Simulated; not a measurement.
# ZrO2 (Pca2_1): V_O (site 1), q = +2, part 2 of 2

Wanted: the geometry of V_O (site 1) at charge +2 in ZrO2 (Pca2_1), and the states that it brings. We take a cell of 96 host atoms with 1 O taken out.

Plane-wave PAW DFT, PBEsol; relaxation and single points of a defect supercell at fixed charge in a uniform background.

So far: The structure; Geometry, PBEsol.

## 3. Single point

Level of this step: plane-wave PAW DFT, PBEsol; single point of a charged defect supercell on the structure relaxed with PBEsol; PAW set soft_1.

The relaxed structure is kept and the sampling changed to a 2×2×2 shifted mesh. This run also reports how far each state near the gap is spread.

The sampling is now a 2×2×2 shifted mesh.

qp2.point/input.yaml

```yaml
crystal:
  checkpoint: "../qp2.relax.run"
  host: checkpoint
total_charge: 2
basis:
  ecutwfc: 420
  xc_grid: 2
hamiltonian:
  xc: pbesol
  pseudopotentials: { kind: paw, paw: { folder: soft_1 }, xc_functional: pbe }
kpoints:
  mp_grid: { grid: [2, 2, 2], shift: [0.5, 0.5, 0.5] }
scf:
  occupations: { method: fermi_dirac, width: 0.01 }
  max_iter: 80
output:
  forces: true
  eigenvalues: true
  charged_corrections:
    epsilon: [5.41, 5.73, 5.43]
    static_epsilon: [22.67, 29.02, 27.41]
    defect_position: [0.548941, 0.534978, 0.554299]
  eigenstates: { localisation: true }
  populations: true
  band_densities: [{ bands: [v1, v1] }, { bands: [c1, c1] }]
  write_density: true
  write_potential: true
  volumetric_format: npy
checkpoint:
  read: "../qp2.relax.run"
  write: "../qp2.point.run"
  compress: false
  write_wavefunctions: false
  write_every: 100000
```

Command:

```console
$ dft run input.yaml --threads 8 --pin off --max-ram 15073MiB --backend cpu --events-out ev --progress --plain --runs-dir out
```

Numbers of over 12 decimals in the logs are rounded to 6 here.

Log:

```text
[...]
crystal.checkpoint: the structure is that of <dir>, a `relax` run, at its step 6: its result, under pbesol at a charge of 2 e; 95 atoms read, 0 with a starting moment; crystal.structure_sha256 for this input is
[...]
Crystal: 95 atoms, lattice volume = 1076.888 Å³
Basis set: ecut = 420 eV, 21045 PW (Γ), exchange–correlation on 144×160×144 points (8 copies of the dense FFT grid, shifted against one another)
Bands: 475, of which v1, the nominal top of the filled ones, is band 380 counted from 1 (379 counted from 0)
Symmetry: 1 space group operations
[...]
k-points: 4 of 8 (time reversal used)
[...]
Stability of the state it starts from, as read at its close in the unpolarized treatment: not read negative (Ritz values of 1 − χ₀K, real part plus size of imaginary part, from 1.1 to 1.5, by its mixing steps under no symmetry)
[...]
iter 1 solved again at ethr=4.89e-8 eV; its pass at ethr=3.10e-3 eV (dr2=3.71e-4 eV) is discarded
[...]
SCF iter   5: F=-167647.605001 eV  HF=-167647.605001 eV  |F-HF|=5.01e-8  |Δ(HF+E_count)|=   7.37e-8  Δρ=2.79e-6  dr2=6.85e-8  ethr=1.32e-11  ⟨swp⟩=9.8  Hψ=10991  notcnv=0
SCF 1 converged in 5 iterations: F = -167647.605001 eV  dr2 = 6.85e-8
[...]
SCF converged after 5 iterations
Free energy (F): -167647.605001 eV
[...]
Internal energy: -167647.605001 eV  (E = F + TS)
E sigma→0 (E₀):  -167647.605001 eV
Fermi energy:    12.725556 eV
[...]
--- Forces (eV/Å), atoms counted from 1 ---
  atom   1  Zr     0.00612032     0.00758143     0.00052249
  atom   2  Zr     0.00161047     0.00921968    -0.00246355
  [... 1 atom left out ...]
  atom   4  Zr    -0.00501938    -0.00305514    -0.00602885
  [... 37 atoms left out ...]
  atom  42  O      0.00553920    -0.00528221     0.00387983
  [... 5 atoms left out ...]
  atom  48  O     -0.00281958     0.00015745    -0.00037213
  [... 12 atoms left out ...]
  atom  61  O      0.00010839    -0.00613232     0.01027123
  [... 15 atoms left out ...]
  atom  77  Zr    -0.00393150     0.00726831     0.00353666
  [... 1 atom left out ...]
  atom  79  Zr    -0.00169788     0.01109217     0.00526931
  [... 5 atoms left out ...]
  atom  85  O     -0.00043095    -0.00294505    -0.00175857
  [... 4 atoms left out ...]
  atom  90  O      0.00342387    -0.00135384    -0.00047925
  atom  91  O     -0.00212833     0.00057449    -0.00537334
  atom  92  O     -0.00235270    -0.00226892     0.00151410
  [... 3 atoms left out ...]
  max |Σ_I F_I| component: 6.23e-5 eV/Å
[...]
F Makov-Payne    = n/a  (the rows are of the electrons' constant alone; dft place-levels tells what screens the charge)
[...]
--- Band table (eV) ---
[...]
[... further k-points left out ...]
--- Löwdin populations: 95 sites ---
  site symbol       q [e]
     0     Zr     10.5529
     1     Zr     10.5362
  [... 1 atom left out ...]
     3     Zr     10.5749
  [... 37 atoms left out ...]
    41      O      6.6819
  [... 5 atoms left out ...]
    47      O      6.6562
  [... 12 atoms left out ...]
    60      O      6.6614
  [... 15 atoms left out ...]
    76     Zr     10.5846
  [... 1 atom left out ...]
    78     Zr     10.5796
  [... 5 atoms left out ...]
    84      O      6.6704
  [... 4 atoms left out ...]
    89      O      6.6621
    90      O      6.6850
    91      O      6.6824
  [... 3 atoms left out ...]
  spilling = 0.004107 (of n_electrons = 760.000000)
--- Band densities, each state counted as filled ---
  window                                       electrons  max residual (eV)  cut levels
  bands: [v1, v1]                               2.000000             1.2e-9           0
  bands: [c1, c1]                               2.000000             9.3e-5           0
```

Wall time 2.1 min (8 threads of Arm Neoverse V1, shared host); peak memory 8.4 GiB.

Reading the cycles: dr2 is the Hartree energy of the density residual (eV), the measure of convergence; HF is the Harris–Foulkes estimate of the energy, which meets the free energy F at convergence.

Under PBEsol at a 2×2×2 shifted mesh the largest force component on this structure is 0.01 eV/Å.

From eigenstates.tsv, first k-point; energies on the run's zero. The participation number counts the atoms that a state is spread over, of 95; bands count from 0.

```tsv
spin	band	energy (eV)	occupation	participation	largest share on	share
both	374	10.755	2.00	23.5	O86	0.13
both	375	10.785	2.00	21.6	O61	0.12
both	376	10.814	2.00	31.8	O36	0.09
both	377	10.852	2.00	32.0	O61	0.08
both	378	10.916	2.00	32.7	O18	0.06
both	379	10.963	2.00	38.5	O17	0.04
both	380	14.484	0.00	14.2	Zr79	0.16
both	381	14.954	0.00	49.0	Zr29	0.06
both	382	15.015	0.00	47.3	Zr30	0.07
both	383	15.077	0.00	43.3	Zr79	0.07
both	384	15.098	0.00	46.8	Zr31	0.05
```

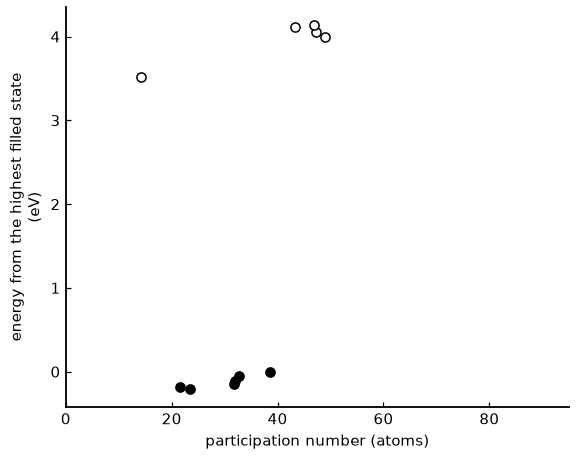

States next to the filling edge at the first k-point: energy against spread. Filled marks are occupied, open marks empty.

Under PBEsol at the first k-point of a 2×2×2 shifted mesh, the highest filled state is spread over 39 of 95 atoms, and the lowest empty one, 3.52 eV above it, is spread over 14 of 95 atoms.

Löwdin populations of the atoms near the centre, and their excess over far atoms of the same element, which can also hold differences between inequivalent host sites (the log counts sites from 0):

```tsv
atom	distance from the centre (Å)	electrons	excess
O91	2.20	6.685	0.033
Zr79	2.29	10.580	0.026
Zr4	2.35	10.575	0.021
Zr77	2.37	10.585	0.031
O42	2.44	6.682	0.030
O85	2.56	6.670	0.018
O90	2.66	6.662	0.010
O92	2.69	6.682	0.030
```

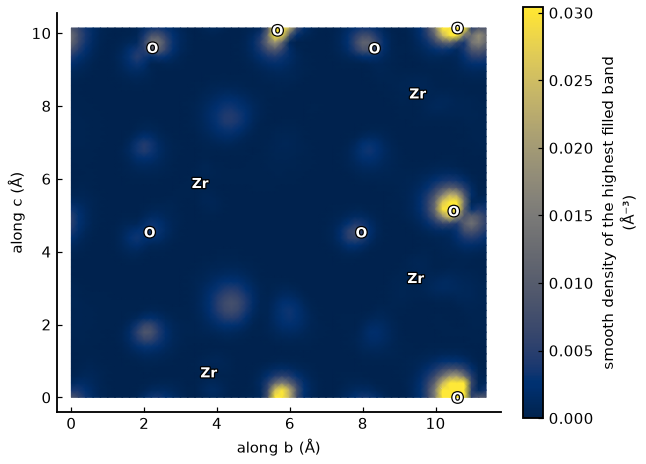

Smooth density of the highest filled band in the bc plane at fractional x = 0.549, through the centre, with atoms of Zr and O within 0.45 Å of it.

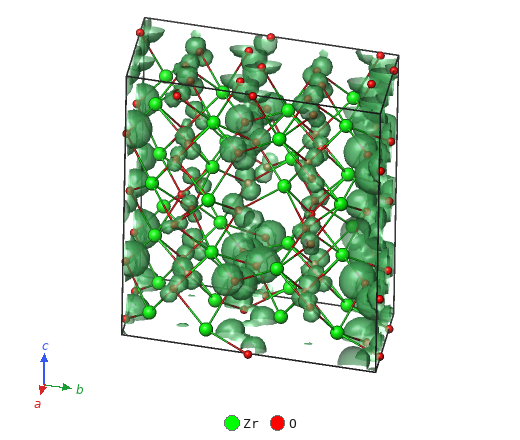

Surface of smooth density of the highest filled band = 0.0059 Å⁻³, which holds about 70 % of the integral of its size. Bonds to atoms that aren't drawn are left out.

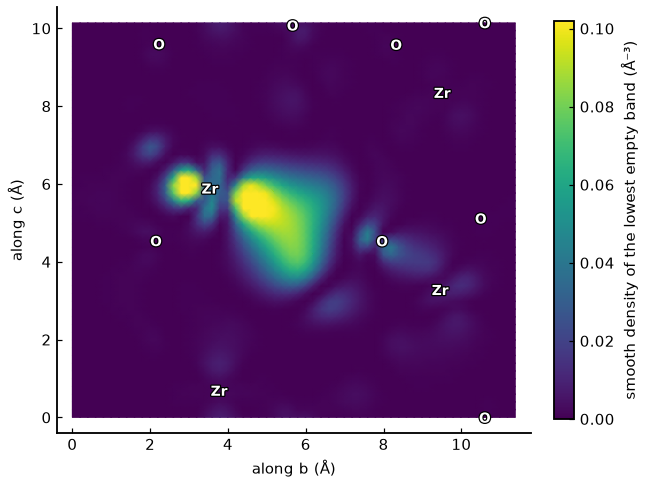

Smooth density of the lowest empty band in the bc plane at fractional x = 0.549, through the centre, with atoms of Zr and O within 0.45 Å of it.

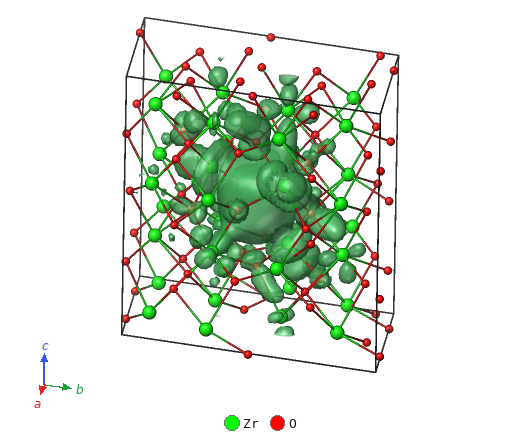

Surface of smooth density of the lowest empty band = 0.0071 Å⁻³, which holds about 70 % of the integral of its size. Bonds to atoms that aren't drawn are left out.

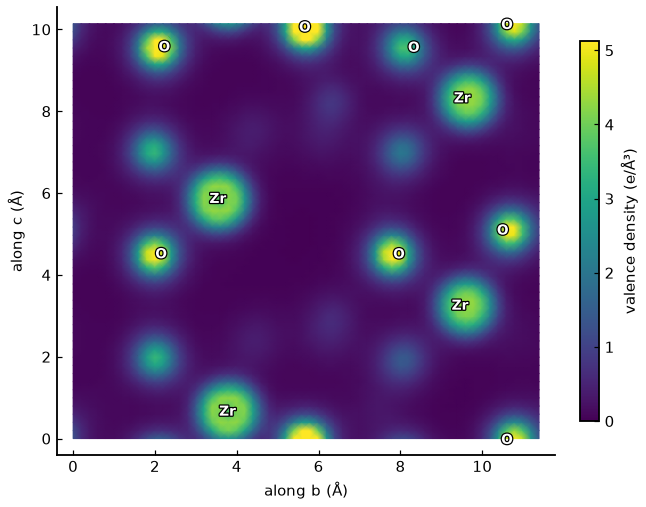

Valence density in the bc plane at fractional x = 0.549, through the centre, with atoms of Zr and O within 0.45 Å of it. It is the smooth field of the valence electrons, not physical close to the nuclei.

From the caveats of place-levels on the PBEsol run of this state at a 2×2×2 shifted mesh, each cut to its opening words:

- charge +2: it parts from the run at its places by a charge that spreads by about 2.5 Å along one vector (1.8 Å or more is wide), by its potential at epsilon [5.41, 5.73, [...]

## 4. Outcome

| Item | Value |
| --- | --- |
| charge | +2 |
| total moment | none, the run has no spin polarisation |
| energy gained in the first finished relaxation of this state as set up | 4.10 eV, from the randomly displaced start |
| largest displacement from the ideal sites | 0.34 Å |
| atoms nearest to the centre | O 2.20, Zr 2.29, Zr 2.35, Zr 2.37, O 2.44, O 2.56 Å |
| highest filled state at the first k-point | spread over 39 of 95 atoms |
| lowest empty state at the first k-point | 3.52 eV above it, spread over 14 of 95 atoms |

**Reading.** At charge +2 the cell relaxes by 4.10 eV from its start (a figure that depends in part on that start) in its first finished relaxation; after the last one (PBEsol) atoms stand up to 0.34 Å from the ideal sites; at the first k-point the highest filled state is spread over 39 of 95 atoms and the lowest empty one lies 3.52 eV above it. place-levels (PBEsol) holds charge +2 at 0 μB, and puts (+2/+1) at 2.63 eV above the valence top, with a gap of 3.86 eV. The energy fell by 4.097 eV from the randomly displaced start; against the sites as typed, O91 ends farthest off, by 0.34 Å, once the mean shift is taken out. Against a neutral run at the same places, place-levels reads the difference in charge as wide (2.47 Å where it is widest against the cell, wide from 1.76 Å); the carrier so read can be that of either run. What this leaves open: PBEsol makes the gap too small and tends to spread out bound carriers.

[Logs are printed without paths, hosts, clocks, repeated set-up lines and the standing remarks that a program may print on its own settings, such as how far it seeks lower states.]

[Hosts, paths, dates, database ids (printed as entryN), source tags and the programs' standing remarks are cut or masked in the printed files.]

[A defect's name tells the site on which it was built; relaxed atoms can leave that site.]

[For some hosts the program warned that the k-mesh of the response run may be too coarse for force constants and the static dielectric constant; such warnings are not shown here.]
